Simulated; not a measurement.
# Refractive index and extinction of SnSe₂

SnSe₂ in the trigonal space group P3̄m1, with a = 3.821 Å and c = 6.143 Å. The program computed the response with PBEsol, for independent particles, on a mesh of 12 × 12 × 6 k-points with the bands interpolated in between, with Gaussian lines of 0.17 eV full width. The curves follow from the dielectric function for the field along the optic axis.

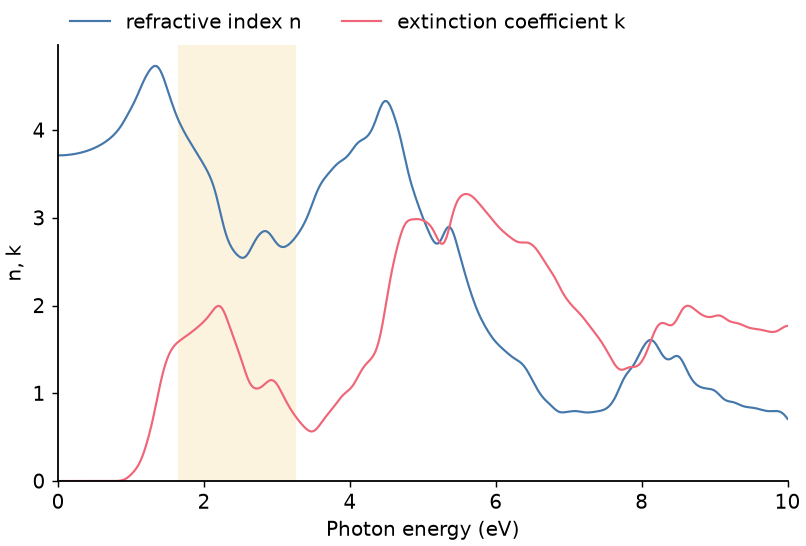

n is largest at 1.3 eV, with 4.73. k, which sets how fast the wave dies away, is largest at 5.6 eV (3.27). Past its maximum n falls steeply while k is large: the anomalous dispersion of a strong absorption band. Visible light is shaded.

Excitons are missing, so measured absorption is stronger near its onset. Local fields are left out too. The smallest gap of all, 0.52 eV, is indirect; the weak absorption that sets in there needs phonons and is missing here. PBEsol as a rule gives too small gaps, so direct absorption probably starts at a higher energy in the real crystal. Spin–orbit coupling, sizeable for Sn, isn't included.

Cost of the run (SCF, optical response and bands, PBEsol, SnSe2, 3 atoms, k-mesh 7×7×4, cutoff 420 eV, dense mesh 12×12×6): 24 s of wall time on 4 threads of AMD EPYC 9B45 (Zen 5), shared host.
